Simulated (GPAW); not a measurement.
# KBiO3 (Pm-3m): the K K absorption edge

Aim: the near-edge shape at the K K edge of KBiO3 (Pm-3m), and what the core hole does to it.

Method: X-ray absorption from dipole matrix elements to empty bands, plane-wave PAW LDA, without spin-orbit coupling, in GPAW 26.7.0.

**1. Set-up**

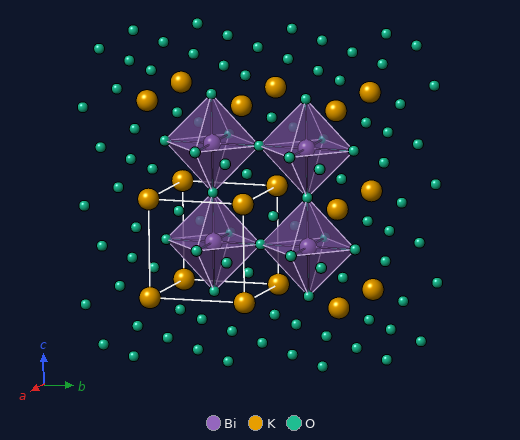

The cell as given, slightly off an axis (bismuth purple, potassium orange, oxygen teal). 1×2×2 cells are drawn. Some periodic images of atoms are drawn too.

Structure file:

```
Bi K O
1.0
     4.28420    0.00000    0.00000
     0.00000    4.28420    0.00000
     0.00000    0.00000    4.28420
Bi K O
1 1 3
Direct
  0.50000 0.50000 0.50000
  0.00000 0.00000 0.00000
  0.00000 0.50000 0.50000
  0.50000 0.00000 0.50000
  0.50000 0.50000 0.00000
```

**2. The field without a hole**

A plain self-consistent run shows whether there is a gap, which decides the set-up of the core-hole run.

Input file scf.py:

```python
import numpy as np
from ase import Atoms
from ase.parallel import parprint, paropen
from gpaw import GPAW, PW, FermiDirac, Mixer, MixerDif, setup_paths
from gpaw.test import gen
setup_paths.insert(0, '.')
gen('K', name='nch1s', xcname='LDA', corehole=(1, 0, 0), write_xml=True)
from gpaw.mpi import world
world.barrier()

atoms = Atoms('BiKO3',
    cell=[[4.284204, 0, 0],
     [0, 4.284204, 0],
     [0, 0, 4.284204]],
    scaled_positions=[[0.5, 0.5, 0.5],
     [0, 0, 0],
     [0, 0.5, 0.5],
     [0.5, 0, 0.5],
     [0.5, 0.5, 0]],
    pbc=True)
atoms.calc = calc = GPAW(legacy_gpaw=True, mode=PW(500), xc='LDA', setups={1: 'nch1s'},
    kpts={'size': (6, 6, 6), 'gamma': True}, occupations=FermiDirac(0.05),
    charge=0, mixer=Mixer(0.1, 5, 50), maxiter=150,
    convergence={'density': 0.0001}, txt='scf.txt')
energy = atoms.get_potential_energy() + calc.get_reference_energy()
ef = calc.get_fermi_level()
out = dict(energy=energy, fermi=ef, forces=atoms.get_forces().tolist())
parprint(f'all-electron energy {energy:.4f} eV, Fermi level {ef:.4f} eV')
ev = np.array([[calc.get_eigenvalues(k, s) for k in range(len(calc.get_ibz_k_points()))] for s in range(calc.get_number_of_spins())])
out['homo'], out['lumo'], out['counts'] = ev[ev < ef].max(), ev[ev > ef].min(), sorted(set((ev < ef).sum((0, 2)).tolist()))
out['filled'] = (ev[:, 0] < ef).sum(1).tolist()
import json
with paropen('out.json', 'w') as f:
    json.dump(out, f)
```

Started as:

```console
OMP_NUM_THREADS=1 mpirun -n 4 gpaw python scf.py
```

Numbers of over 12 decimals in the logs are rounded to 6 here.

Log:

```text
Input parameters:
  convergence: {density: 0.0001}
  kpts: {gamma: True,
         size: (6, 6, 6)}
  maxiter: 150
  mixer: {backend: pulay,
          beta: 0.1,
          method: separate,
          nmaxold: 5,
          weight: 50}
  mode: {ecut: 500.0,
         name: pw}
  occupations: {fixmagmom: False,
                name: fermi-dirac,
                width: 0.05}
  setups: {1: nch1s}

Initialize ...

[... PAW data sets ...]

Reference energy: -606962.741865  # eV

Spin-paired calculation

[... convergence settings ...]
Symmetries present (total): 48
  [... symmetry matrices ...]

216 k-points: 6 x 6 x 6 Monkhorst-Pack grid + [1/12,1/12,1/12]
20 k-points in the irreducible part of the Brillouin zone
       k-points in crystal coordinates                weights
   0:     0.00000000    0.00000000    0.00000000          1/216
   1:     0.16666667    0.00000000    0.00000000          6/216
   2:     0.16666667    0.16666667    0.00000000         12/216
   3:     0.16666667    0.16666667    0.16666667          8/216
   4:     0.33333333    0.00000000    0.00000000          6/216
   5:     0.33333333    0.16666667    0.00000000         24/216
   6:     0.33333333    0.16666667    0.16666667         24/216
   7:     0.33333333    0.33333333    0.00000000         12/216
   8:     0.33333333    0.33333333    0.16666667         24/216
   9:     0.33333333    0.33333333    0.33333333          8/216
          ...
  19:     0.50000000    0.50000000    0.50000000          1/216

Wave functions: Plane wave expansion
  Cutoff energy: 500.000 eV
  Number of coefficients (min, max): 1980, 2016
  Pulay-stress correction: 0.000000 eV/Ang^3 (de/decut=0.000000)
  Using FFTW library
  Wavefunction extrapolation:
    Improved wavefunction reuse through dual PAW basis

Occupation numbers: Fermi-Dirac:
  width: 0.0500  # eV

Eigensolver
   Davidson(niter=2)

Densities:
  Coarse grid: 24*24*24 grid
  Fine grid: 48*48*48 grid
  Total Charge: 0.000000

Density mixing:
  Method: separate
  Backend: pulay
  Linear mixing parameter: 0.1
  old densities: 5
  Width of damping distribution: 1.1
  Damping of long wavelength oscillations: 50

[... Hamiltonian set-up ...]
Number of atoms: 5
Number of atomic orbitals: 26
Number of bands in calculation: 26
Number of valence electrons: 42
Bands to converge: occupied

... initialized

Initializing position-dependent things.

Density initialized from atomic densities
Creating initial wave functions:
  26 bands from LCAO basis set

Positions:
   0 Bi     2.142102    2.142102    2.142102    ( 0.0000,  0.0000,  0.0000)
   1 K      0.000000    0.000000    0.000000    ( 0.0000,  0.0000,  0.0000)
   2 O      0.000000    2.142102    2.142102    ( 0.0000,  0.0000,  0.0000)
   3 O      2.142102    0.000000    2.142102    ( 0.0000,  0.0000,  0.0000)
   4 O      2.142102    2.142102    0.000000    ( 0.0000,  0.0000,  0.0000)

Unit cell:
           periodic     x           y           z      points  spacing
  1. axis:    yes    4.284204    0.000000    0.000000    24     0.1785
  2. axis:    yes    0.000000    4.284204    0.000000    24     0.1785
  3. axis:    yes    0.000000    0.000000    4.284204    24     0.1785

  Lengths:   4.284204   4.284204   4.284204
  Angles:   90.000000  90.000000  90.000000

Effective grid spacing dv^(1/3) = 0.1785

iter:   1   -32.408990
iter:   2   -30.704045   -1.02  -0.97
iter:   3   -29.188373   -0.85  -1.09
iter:   4   -29.160046   -1.64  -1.46
iter:   5   -29.089102   -2.16  -1.83
iter:   6   -29.083207   -3.74  -2.33
iter:   7   -29.080414c  -3.29  -2.46
iter:   8   -29.080309c  -3.97  -2.82
iter:   9   -29.079833c  -4.41  -2.89
iter:  10   -29.079801c  -5.22  -3.33
iter:  11   -29.079801c  -6.55  -3.77
iter:  12   -29.079796c  -6.89  -3.76
iter:  13   -29.079790c  -6.05  -3.80
iter:  14   -29.079790c  -7.14  -4.09c
iter:  15   -29.079793c  -6.90  -4.33c
iter:  16   -29.079790c  -7.36  -4.28c
iter:  17   -29.079790c  -8.45c -4.59c

Converged after 17 iterations.

Dipole moment: (0.000000, 0.000000, 0.000000) |e|*Ang

Energy contributions relative to reference atoms: (reference = -606962.741865)

Kinetic:        +23.778874
Potential:      -18.506493
External:        +0.000000
XC:             -31.650811
Entropy (-ST):   -0.018491
Local:           -2.692114
SIC:             +0.000000
--------------------------
Free energy:    -29.089036
Extrapolated:   -29.079790

Showing only first 2 kpts
 Kpt  Band  Eigenvalues  Occupancy
  0    19      2.49167    2.00000
  0    20      2.49167    2.00000
  0    21      2.49167    2.00000
  0    22      9.43826    0.00000

  1    19      2.46286    2.00000
  1    20      2.46286    2.00000
  1    21      2.57461    1.99999
  1    22      9.82501    0.00000

Fermi level: 3.21259

No gap
No difference between direct/indirect transitions

Forces in eV/Ang:
  0 Bi   -0.00000   -0.00000   -0.00000
  1 K    -0.00000   -0.00000   -0.00000
  2 O     0.00000    0.00000    0.00000
  3 O     0.00000    0.00000    0.00000
  4 O     0.00000    0.00000    0.00000
Scalar-relativistic atomic LDA calculation for K (Potassium, Z=19)
Core hole in 1s state (1s occupation: 2.0)
600 radial gridpoints.
|------------------------------------------------|
|------------------------------------------------|
[... the atom generator's iteration count ...]

Energy contributions:
-------------------------
Kinetic:     +603.629459
XC:           -31.781403
Potential:  -1172.356607
-------------------------
Total:       -600.508551

state      eigenvalue         ekin         rmax
-----------------------------------------------
1s^2.0 :  -129.023652   173.465960        0.053
2s^2.0 :   -12.943555    28.374506        0.319
2p^6.0 :   -10.290743    27.445434        0.263
3s^2.0 :    -1.292727     5.171372        1.076
3p^6.0 :    -0.692304     4.089400        1.153
4s^1.0 :    -0.089213     0.396780        4.027
-----------------------------------------------
(units: Bohr and Hartree)

Generating PAW setup
Kinetic energy of the core from tauc = 570.654399
Cutoffs:
rc(s)=2.120
rc(p)=2.090
rc(d)=1.770
rc(vbar)=2.070
rc(comp)=2.090
rc(nct)=2.120

Kinetic energy of the core states: 568.353535
Charge: 0.0
Core electrons: 10.0
Valence electrons: 9.0
Pseudo-core charge: 0.000523
Shape function alpha=2.289
Pseudo-electron charge 7.262086
state    eigenvalue         norm
--------------------------------
3s(2) :    -1.292727     0.968078
4s(1) :    -0.089213     0.996153
3p(6) :    -0.692304     0.721542
*p    :     0.307696
*d    :     0.000000
--------------------------------

Diagonalizing with gridspacing h=0.050

state   all-electron     PAW
-------------------------------
3s:      -1.292727    -1.293301
3p:      -0.692304    -0.693571
*d:                    0.006385
*f:                    0.053587
-------------------------------
all-electron energy -606991.8217 eV, Fermi level 3.2126 eV
```

Run time: 7.9 s. Hardware: 4 MPI ranks of Arm Neoverse V2, shared host; peak memory 0.19 GiB.

The mesh shows no gap, so the system is treated as a metal and the core electron is put at the Fermi level (neutral cell).

**3. Spectrum without a core hole, K atom 2**

This cheap baseline ignores the attraction of the hole: it shows the absorber's empty states as they are in the ground state. The data set with a hole of occupation 0 only carries the core orbital.

The absorber has 12 O at 3.03 Å (cuboctahedral, site symmetry m-3m).

Input file xas.py:

```python
import numpy as np
from ase import Atoms
from ase.parallel import parprint, paropen
from gpaw import GPAW, PW, FermiDirac, Mixer, MixerDif, setup_paths
from gpaw.test import gen
setup_paths.insert(0, '.')
gen('K', name='nch1s', xcname='LDA', corehole=(1, 0, 0), write_xml=True)
from gpaw.mpi import world
world.barrier()

atoms = Atoms('BiKO3',
    cell=[[4.284204, 0, 0],
     [0, 4.284204, 0],
     [0, 0, 4.284204]],
    scaled_positions=[[0.5, 0.5, 0.5],
     [0, 0, 0],
     [0, 0.5, 0.5],
     [0.5, 0, 0.5],
     [0.5, 0.5, 0]],
    pbc=True)
atoms.calc = calc = GPAW(legacy_gpaw=True, mode=PW(500), xc='LDA', setups={1: 'nch1s'},
    kpts={'size': (8, 8, 8), 'gamma': True}, occupations=FermiDirac(0.1),
    charge=0, mixer=Mixer(0.1, 5, 50), maxiter=150,
    convergence={'density': 0.0001}, txt='scf.txt')
energy = atoms.get_potential_energy() + calc.get_reference_energy()
ef = calc.get_fermi_level()
out = dict(energy=energy, fermi=ef, forces=atoms.get_forces().tolist())
parprint(f'all-electron energy {energy:.4f} eV, Fermi level {ef:.4f} eV')
ev = np.array([[calc.get_eigenvalues(k, s) for k in range(len(calc.get_ibz_k_points()))] for s in range(calc.get_number_of_spins())])
out['homo'], out['lumo'], out['counts'] = ev[ev < ef].max(), ev[ev > ef].min(), sorted(set((ev < ef).sum((0, 2)).tolist()))
out['filled'] = (ev[:, 0] < ef).sum(1).tolist()

from ase.units import Ha
from gpaw.xas import dipole_matrix_elements
nb = int(calc.get_number_of_electrons() / 2) + 50
top, nb = nb, nb + 8 + nb // 12
nscf = calc.fixed_density(kpts={'size': (7, 7, 7), 'gamma': True}, nbands=nb,
    convergence={'bands': top, 'eigenstates': 1e-5}, maxiter=60, txt='nscf.txt')
cell = atoms.cell.array
ops = [cell.T @ U.T @ np.linalg.inv(cell.T) for U in nscf.wfs.kd.symmetry.op_scc]
E = np.arange(-25, 34, 0.1)
fwhm = np.interp(E, [4, 25], [0.9, 3.5])
Y, X, zero, highest = 0, 0, 1e9, 1e9
for spin in range(nscf.get_number_of_spins()):
    wfs = nscf.wfs
    A = dipole_matrix_elements(wfs.setups[1])
    eps = np.zeros((wfs.kd.nibzkpts, nb))
    d = np.zeros((3, A.shape[1], wfs.kd.nibzkpts, nb), complex)
    for kpt in wfs.kpt_u:
        if kpt.s == spin and 1 in kpt.P_ani:
            eps[kpt.k] = kpt.eps_n * Ha
            d[:, :, kpt.k] = (kpt.weight * wfs.nspins / 2) ** 0.5 * np.inner(A, kpt.P_ani[1])
    world.sum(eps)
    world.sum(d)
    T = np.einsum('amkn,bmkn->abkn', d, d.conj()).real
    T = sum(np.einsum('ai,ijkn,bj->abkn', R, T, R) for R in ops) / len(ops)
    empty = eps > ef
    zero, highest = min(zero, eps[empty].min()), min(highest, eps[:, top - 1].min())
    lines = [(eps, T, empty)] if spin == 0 else lines + [(eps, T, empty)]
for eps, T, empty in lines:
    f = np.einsum('aakn->akn', T).reshape(3, -1)
    x = eps.ravel() - zero
    w = np.interp(x, E, fwhm) / 2.35482
    g = np.exp(-0.5 * ((E[:, None] - x) / w) ** 2) / (w * (2 * np.pi) ** 0.5)
    Y = Y + (f * empty.ravel()) @ g.T
    X = X + (f * ~empty.ravel()) @ g.T
out.update(E=E.round(2).tolist(), xas=Y.tolist(), xes=X.tolist(), zero=zero, valid=highest - zero, nk=len(eps), nb=nb)
for i in range(0, len(E), 10):
    parprint(f'{E[i]:7.2f}', *(f'{v:10.3e}' for v in Y[:, i]))
import json
with paropen('out.json', 'w') as f:
    json.dump(out, f)
```

Started as:

```console
OMP_NUM_THREADS=1 mpirun -n 4 gpaw python xas.py
```

Log:

```text
Input parameters:
  convergence: {density: 0.0001}
  kpts: {gamma: True,
         size: (8, 8, 8)}
  maxiter: 150
  mixer: {backend: pulay,
          beta: 0.1,
          method: separate,
          nmaxold: 5,
          weight: 50}
  mode: {ecut: 500.0,
         name: pw}
  occupations: {fixmagmom: False,
                name: fermi-dirac,
                width: 0.1}
  setups: {1: nch1s}

Initialize ...

[...]
*p    :     0.307696
*d    :     0.000000
--------------------------------

Diagonalizing with gridspacing h=0.050

state   all-electron     PAW
-------------------------------
3s:      -1.292727    -1.293301
3p:      -0.692304    -0.693571
*d:                    0.006385
*f:                    0.053587
-------------------------------
all-electron energy -606991.7982 eV, Fermi level 3.2732 eV
[...]
32.00  1.193e-06  1.193e-06  1.193e-06
  33.00  1.213e-06  1.213e-06  1.213e-06
[key lines of the parts left out:]
Converged after 15 iterations.
Dipole moment: (0.000000, 0.000000, 0.000000) |e|*Ang
Free energy:    -29.093134
Fermi level: 3.27316
```

The job ended after 23 s (4 MPI ranks; peak memory 0.24 GiB).

The K K spectrum, K atom 2, no core hole (energy from the lowest empty level; intensity scaled to a mean of 1 over the first 20 eV):

```csv
E (eV),intensity
-2.0,0.00
-0.5,0.00
1.0,0.00
2.5,0.00
4.0,0.00
5.5,0.04
7.0,0.36
8.5,0.74
10.0,0.95
11.5,2.65
13.0,4.20
14.5,1.70
16.0,0.69
17.5,0.93
19.0,0.89
20.5,0.79
22.0,0.74
23.5,1.03
25.0,1.45
26.5,1.44
28.0,1.38
29.5,1.47
31.0,1.45
```

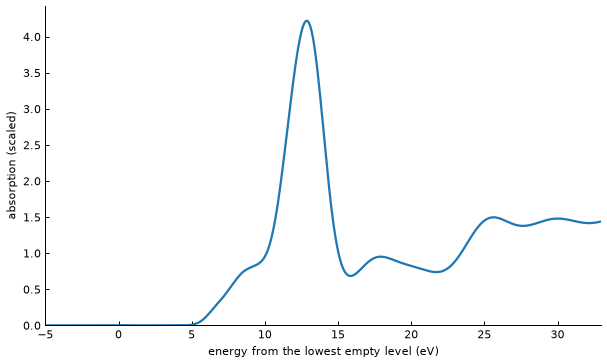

The K K edge, K atom 2, no core hole: main maxima at 12.9, 17.9 and 25.6 eV.

Main maxima below 30 eV (height): 12.9 eV (4.22), 17.9 eV (0.95) and 25.6 eV (1.50). A K edge sees empty p states on the absorber.

The same matrix elements for filled bands give the K K emission of K atom 2 (ground-state approximation; energy from the lowest empty level, largest value 1):

```csv
E (eV),emission
-24.0,0.00
-22.5,0.00
-21.0,0.00
-19.5,0.00
-18.0,0.00
-16.5,0.00
-15.0,0.00
-13.5,0.00
-12.0,0.01
-10.5,0.78
-9.0,0.00
-7.5,0.00
-6.0,0.00
-4.5,0.00
-3.0,0.00
-1.5,0.01
0.0,0.00
1.5,0.00
3.0,0.00
```

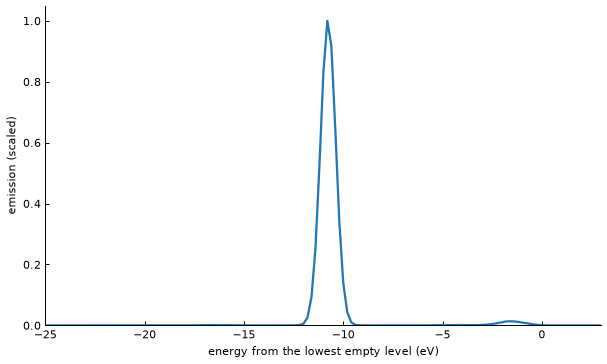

X-ray emission from the filled bands.

Emission maxima: -10.8 eV (1.00).

**4. Reference energy of the supercell**

The photon energy needs a difference of total energies, so the cell and mesh of the coming hole run are first run without a hole.

Edit scf.py of step 2 so:

```diff
@@ -10,14 +10,29 @@
 
-atoms = Atoms('BiKO3',
-    cell=[[4.284204, 0, 0],
-     [0, 4.284204, 0],
-     [0, 0, 4.284204]],
-    scaled_positions=[[0.5, 0.5, 0.5],
+atoms = Atoms('Bi4K4O12',
+    cell=[[4.284204, 4.284204, 4.284204],
+     [-4.284204, 4.284204, -4.284204],
+     [-4.284204, 4.284204, 4.284204]],
+    scaled_positions=[[0.5, 0, 0],
+     [0, 0.5, 0],
+     [0.5, 0.5, 0.5],
+     [0, 0, 0.5],
      [0, 0, 0],
+     [0.5, 0.5, 0],
      [0, 0.5, 0.5],
      [0.5, 0, 0.5],
-     [0.5, 0.5, 0]],
+     [0.25, 0, 0.25],
+     [0.75, 0.5, 0.25],
+     [0.25, 0.5, 0.75],
+     [0.75, 0, 0.75],
+     [0.25, 0.75, 0],
+     [0.75, 0.25, 0],
+     [0.25, 0.25, 0.5],
+     [0.75, 0.75, 0.5],
+     [0.5, 0.25, 0.75],
+     [0, 0.75, 0.75],
+     [0.5, 0.75, 0.25],
+     [0, 0.25, 0.25]],
     pbc=True)
-atoms.calc = calc = GPAW(legacy_gpaw=True, mode=PW(500), xc='LDA', setups={1: 'nch1s'},
-    kpts={'size': (6, 6, 6), 'gamma': True}, occupations=FermiDirac(0.05),
+atoms.calc = calc = GPAW(legacy_gpaw=True, mode=PW(500), xc='LDA', setups={4: 'nch1s'},
+    kpts={'size': (4, 4, 4), 'gamma': True}, occupations=FermiDirac(0.1),
     charge=0, mixer=Mixer(0.1, 5, 50), maxiter=150,
```

Started as:

```console
OMP_NUM_THREADS=1 mpirun -n 4 gpaw python scf.py
```

Log:

```text
Input parameters:
  convergence: {density: 0.0001}
  kpts: {gamma: True,
         size: (4, 4, 4)}
  maxiter: 150
  mixer: {backend: pulay,
          beta: 0.1,
          method: separate,
          nmaxold: 5,
          weight: 50}
  mode: {ecut: 500.0,
         name: pw}
  occupations: {fixmagmom: False,
                name: fermi-dirac,
                width: 0.1}
  setups: {4: nch1s}

Initialize ...

[...]
3s(2) :    -1.292727     0.968078
4s(1) :    -0.089213     0.996153
3p(6) :    -0.692304     0.721542
*p    :     0.307696
*d    :     0.000000
--------------------------------

Diagonalizing with gridspacing h=0.050

state   all-electron     PAW
-------------------------------
3s:      -1.292727    -1.293301
3p:      -0.692304    -0.693571
*d:                    0.006385
*f:                    0.053587
-------------------------------
all-electron energy -2427967.1812 eV, Fermi level 3.2730 eV
[key lines of the parts left out:]
Converged after 16 iterations.
Dipole moment: (-0.000000, 0.000000, -0.000000) |e|*Ang
Free energy:   -116.365018
Fermi level: 3.27296
```

Wall time 60 s (4 MPI ranks); peak memory 0.4 GiB; 4 min of CPU time.

Reference energy: -2427967.181 eV with the cores included.

(Part 1 of 3 ends here.)

[Banner, clock and machine lines of the logs are left out without a mark of their own.]

[Logs are printed without paths, hosts, clocks, repeated set-up lines and the standing remarks that a program may print on its own settings, such as how far it seeks lower states.]

[Hosts, paths, dates, database ids (printed as entryN), source tags and the programs' standing remarks are cut or masked in the printed files.]

[Lists of maxima count a maximum above −3 eV only where it reaches 4 % of the highest in the window and stands out from its surroundings by 2 % of it (1.5 % where it reaches 55 %); shoulders and weaker maxima are passed over, and of the rest the first, up to two pre-edge ones and the few strongest are named.]
